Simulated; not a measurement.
## Run report: IrOs, single-point calculation

The run: single-point calculation of IrOs (2 atoms in the cell). Method and program: DFT, PBEsol, PAW with the program's default frozen-core files, scalar-relativistic, no spin polarisation.

The structure derives from a Materials Project entry. It belongs to a series of runs on one base structure; here: shortest bond scaled by 1.1, PAW files. Figures and captions count atoms from 1; the log counts them from 0 in places.

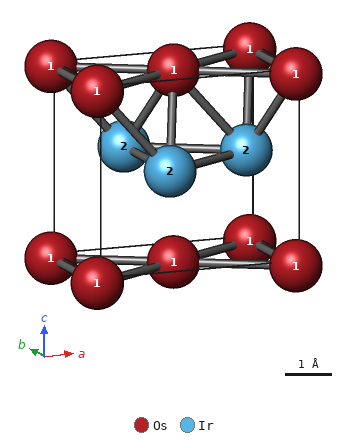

Fig. 1: The input geometry (ball-and-stick view of the cell 2 times as large as that of the calculation, set on its symmetry axes, seen slightly off an axis; atoms are numbered from 1 in the order of the input). An atom can appear more than once, as a periodic image.

## Input
```yaml
crystal:
  lattice:
    - [2.7436214815, 0.0, 0.0]
    - [-1.3718107407, 2.3760459013, 0.0]
    - [0.0, 0.0, 4.36088301]
  atoms:
    - { symbol: Os, position: [0.0333333333, 0.0166666667, 0.025] }
    - { symbol: Ir, position: [0.3, 0.65, 0.475] }
kpoints:
  mp_grid: { grid: [13, 13, 7] }
scf:
  occupations: { method: fermi_dirac, width: 0.05 }
hamiltonian:
  xc: pbesol
  pseudopotentials: { kind: paw }
output:
  forces: true
  stress: true
  eigenvalues: true
  populations: true
```

Hardware: 1 thread of Arm Neoverse V2, 24 GiB of memory available, shared host.

Launch command:
```bash
dft run input.yaml --threads 1 --pin off --max-ram 2048MiB --backend cpu --events-out ev --progress --plain --runs-dir out
```

## What the program printed
```
Engine: dft, aarch64-unknown-linux-gnu
Pseudopotentials: kind: paw
Pseudopotential: Os, paw, valence charge 16, recommended cutoff 420 eV (normal), Os.paw
Pseudopotential: Ir, paw, valence charge 17, recommended cutoff 420 eV (normal), Ir.paw
Functional definition: PBEsol
  exchange = pbesol_x
  correlation = pbesol_c
Crystal: 2 atoms, lattice volume = 28.428 Å³
Basis set: ecut = 420 eV, 573 PW (Γ), exchange–correlation on 40×40×60 points (8 copies of the dense FFT grid, shifted against one another)
Bands: 21, of which v1, the nominal top of the filled ones, is band 17 counted from 1 (16 counted from 0)
Symmetry: 2 space group operations
Space group: Cm (ITA 8), of the structure as read, at distance tolerance 3.1e-5 Å
k-points: 322 of 1183 (time reversal used)
Non-local potential: Os, projectors of the file, l = 0: 3, l = 1: 2, l = 2: 2, l = 3: 1
Non-local potential: Ir, projectors of the file, l = 0: 3, l = 1: 2, l = 2: 2, l = 3: 1
PAW form: soft (Blöchl's): semilocal exchange-correlation on the pseudo side does not see the compensation charge
PAW frozen core: Os, regenerated for the run's functional, and the local potential with it (the file was generated under x = pbe(κ = 0.804, μ = 0.2195149727645171), c = pbe(β = 0.06672455060314922))
PAW frozen core: Ir, regenerated for the run's functional, and the local potential with it (the file was generated under x = pbe(κ = 0.804, μ = 0.2195149727645171), c = pbe(β = 0.06672455060314922))
PAW one-centre angular grid: Os, 590 points (default); XC on 64 Gauss nodes
PAW one-centre angular grid: Ir, 590 points (default); XC on 64 Gauss nodes
Initial density: superposition of atomic densities (neutral atoms: chi_scale 0, normalization atom), corrected by the library's trained network
Initial wavefunctions: pseudopotential atomic-orbital guess
Functional: x = pbesol(κ = 0.804, μ = 0.12345679012345678), c = pbesol(β = 0.046)
SCF iter   1: F=—  HF=-23049.567028 eV  |F-HF|=—  |Δ(HF+E_count)|=         —  Δρ=1.25e-2  dr2=4.90e-2  ethr=1.77e-3  ⟨swp⟩=5.1  Hψ=26597  notcnv=0
preconditioner: auto → none  [metal: Δε(μ)=0.009 eV  Ē_g=8.184 eV  σ=0.050 eV  W_gap=0.05  n_scr=8 (ndim 8)  ℏωp=28.7 eV  f_vac=0.000  D(μ)=1.91/eV (n_scr^D=22)  sad-step TF]
SCF iter   2: F=—  HF=-23049.565811 eV  |F-HF|=—  |Δ(HF+E_count)|=   1.22e-3  Δρ=8.06e-3  dr2=2.81e-2  ethr=1.48e-4  ⟨swp⟩=1.4  Hψ=9469  notcnv=0
SCF iter   3: F=—  HF=-23049.563205 eV  |F-HF|=—  |Δ(HF+E_count)|=   2.61e-3  Δρ=1.14e-3  dr2=6.45e-4  ethr=8.52e-5  ⟨swp⟩=1.0  Hψ=6756  notcnv=0
SCF iter   4: F=—  HF=-23049.563149 eV  |F-HF|=—  |Δ(HF+E_count)|=   5.56e-5  Δρ=5.20e-4  dr2=2.12e-4  ethr=1.95e-6  ⟨swp⟩=2.0  Hψ=9425  notcnv=0
SCF iter   5: F=—  HF=-23049.563106 eV  |F-HF|=—  |Δ(HF+E_count)|=   4.35e-5  Δρ=1.93e-4  dr2=1.77e-5  ethr=6.41e-7  ⟨swp⟩=2.0  Hψ=9441  notcnv=0
SCF iter   6: F=—  HF=-23049.563098 eV  |F-HF|=—  |Δ(HF+E_count)|=   7.60e-6  Δρ=3.57e-5  dr2=2.06e-7  ethr=5.35e-8  ⟨swp⟩=2.0  Hψ=9385  notcnv=0
SCF iter   7: F=-23049.563098 eV  HF=-23049.563098 eV  |F-HF|=2.57e-9  |Δ(HF+E_count)|=   1.14e-8  Δρ=6.96e-6  dr2=6.59e-9  ethr=3.03e-10  ⟨swp⟩=5.1  Hψ=26508  notcnv=0
SCF 1 converged in 7 iterations: F = -23049.563098 eV  dr2 = 6.59e-9
  greatest PAW one-centre occupation: 1.000 electrons in one spin orbital (limit 2), on the Ir atom at site 1 (counted from 0), in its partial waves of l = 0
```

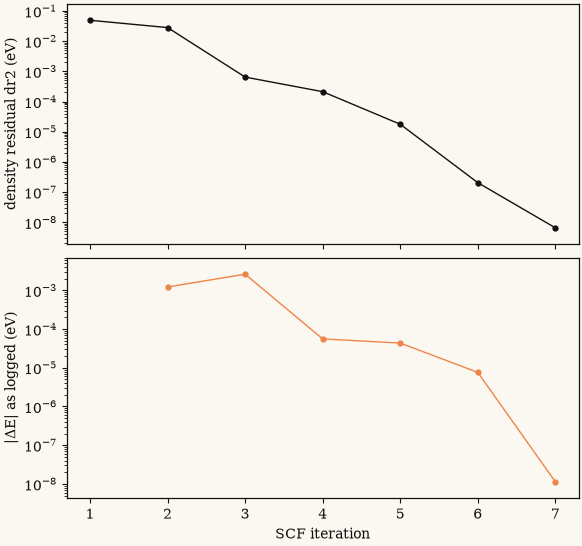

Fig. 2: Convergence of the self-consistent field: density residual dr2 and size of the energy change against the SCF iteration. The residual falls at every step.

```
SCF converged after 7 iterations
Free energy (F): -23049.563098 eV
Harris-Foulkes:  -23049.563098 eV  (|F-HF|=2.57e-9)
Internal energy: -23049.548018 eV  (E = F + TS)
E sigma→0 (E₀):  -23049.555558 eV
Entropy (-TS):   -0.015081 eV (-7.540 meV/atom)
Fermi energy:    25.635686 eV
--- Per-component energies (eV) ---
  E_band       = -163.697464
  E_kinetic    = 1187.231255
  E_local      = -1954.897544  (includes V_loc(G=0)·N_el)
  E_nonlocal   = 77.345515
  E_hartree    = 778.800446
  E_xc         = -532.201743
  E_vxc        = -584.069405  (∫ρ·V_xc dr)
  E_paw        = -17968.916576  (= ΣΔE_a)
  E_vpaw       = -446.908922  (= ΣTr[D̂ρ^β])
  E_aug_tail   = -0.000023  (compensation charges beyond the density's cutoff)
  E_ewald      = -4637.422565
  E_core_change = 0.513218  (= ΣΔE_core)
  E_smearing   = -0.015081  (= −TS)
  E_closure    = 0.000000  (closes the sum)
  Σ components = -23049.563098   (vs F -23049.563098, Δ=0.00e0)
--- Forces (eV/Å), atoms counted from 1 ---
  atom   1  Os    -1.20594067    -0.69625017    -3.62215938
  atom   2  Ir     1.20593918     0.69624931     3.62213962
  max |Σ_I F_I| component: 1.98e-5 eV/Å
--- Stress (GPa, compression-positive) ---
       -2.224002      -2.210165       6.335723
       -2.210165       0.328076       3.657932
        6.335724       3.657932      18.019242
  P = ⅓ Tr σ = 5.3744 GPa (53.744 kbar)
--- Band table (eV; the first three rows and the last of 322) ---
  k-point 0: bands = ["-67.4304", "-61.0890", "-24.4559", "-24.0314", "-23.9629", "-20.5323", "-20.1348", "-20.0958", "14.4306", "17.3947", "21.5480", "21.5883", "22.0395", "22.1765", "22.7389", "23.6593", "24.2637", "25.4553", "26.1109", "27.3296", "32.8352"]
  k-point 1: bands = ["-67.4303", "-61.0891", "-24.4468", "-24.0310", "-23.9629", "-20.5459", "-20.1354", "-20.0958", "14.6660", "17.4219", "21.4597", "21.5029", "21.9091", "22.2405", "22.5505", "23.7695", "24.4805", "24.6987", "26.2070", "27.2369", "33.9095"]
  k-point 2: bands = ["-67.4303", "-61.0893", "-24.4264", "-24.0302", "-23.9628", "-20.5767", "-20.1368", "-20.0958", "15.3204", "17.4268", "21.2148", "21.4333", "21.5973", "22.0955", "22.1720", "23.4417", "24.1904", "25.0019", "26.3687", "26.9311", "35.9745"]
  k-point 321: bands = ["-67.3914", "-61.0334", "-24.5171", "-24.3334", "-24.1855", "-20.7797", "-20.4934", "-20.3355", "17.8542", "18.3256", "19.2623", "20.7655", "21.9172", "23.6002", "24.6055", "25.2650", "26.1988", "27.2762", "28.6272", "29.9421", "32.5878"]
--- Löwdin populations: 2 sites ---
  site symbol       q [e]
     0     Os     15.8456
     1     Ir     16.7593
  spilling = 0.011974 (of n_electrons = 33.000000)
```

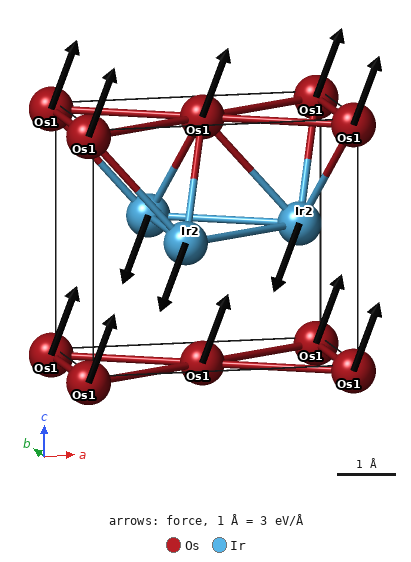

Fig. 3: Forces on the atoms as black arrows (ball-and-stick view of the cell 2 times as large as that of the calculation, set on its symmetry axes, seen slightly off an axis; atoms are numbered from 1 in the order of the input). The largest act on Os1 (3.88 eV/Å); Ir2 (3.88 eV/Å). The geometry is not a stationary point of this energy.

## Summary

```csv
quantity,value
outcome,converged
space group (tolerance 0.01 Å),Cm (8)
electrons treated,33
free energy,−23049.5631 eV
Fermi energy,25.636 eV
pressure,5.37 GPa
largest force (length of the vector),3.881 eV/Å
wall time,16 s
peak memory,0.45 GiB
```

## Notes

Spin–orbit coupling is left out, which matters for Ir and Os.
